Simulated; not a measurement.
# KEuCu₂Te₄: which moments are parallel?

KEuCu₂Te₄ (space group P4mm, No. 99). Collinear spins, PBEsol+U. Arrows show the moments; their direction in space is only a way to draw them. Other atoms are drawn small. Thin lines mark a cell that repeats in the calculation.

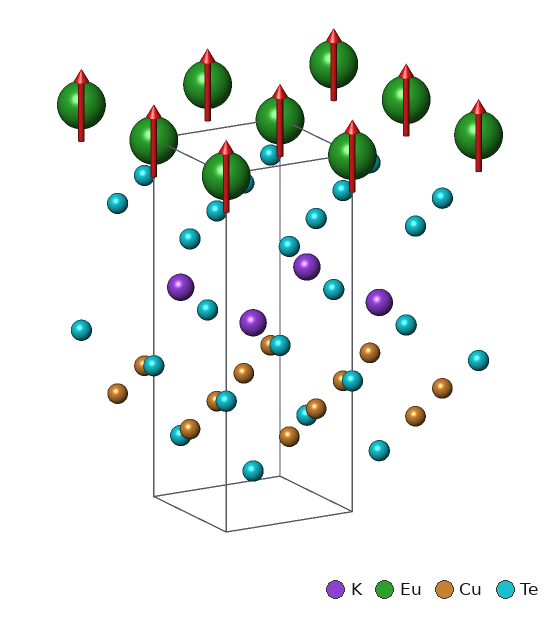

The Eu atoms carry 6.92 μB each, as the program attributes them to the atoms. The cell that ran holds one such atom, so the moments of all Eu atoms are parallel by construction. One run doesn't tell whether another order has a lower energy.

Measured cost: 10 min on 4 threads of Arm Neoverse V1, shared host (SCF and magnetic anisotropy, from a saved state, PBEsol+U, spin-polarised, KEuCu2Te4, 8 atoms, k-mesh 6×6×4, cutoff 420 eV). The earlier runs whose files it reads are not counted.
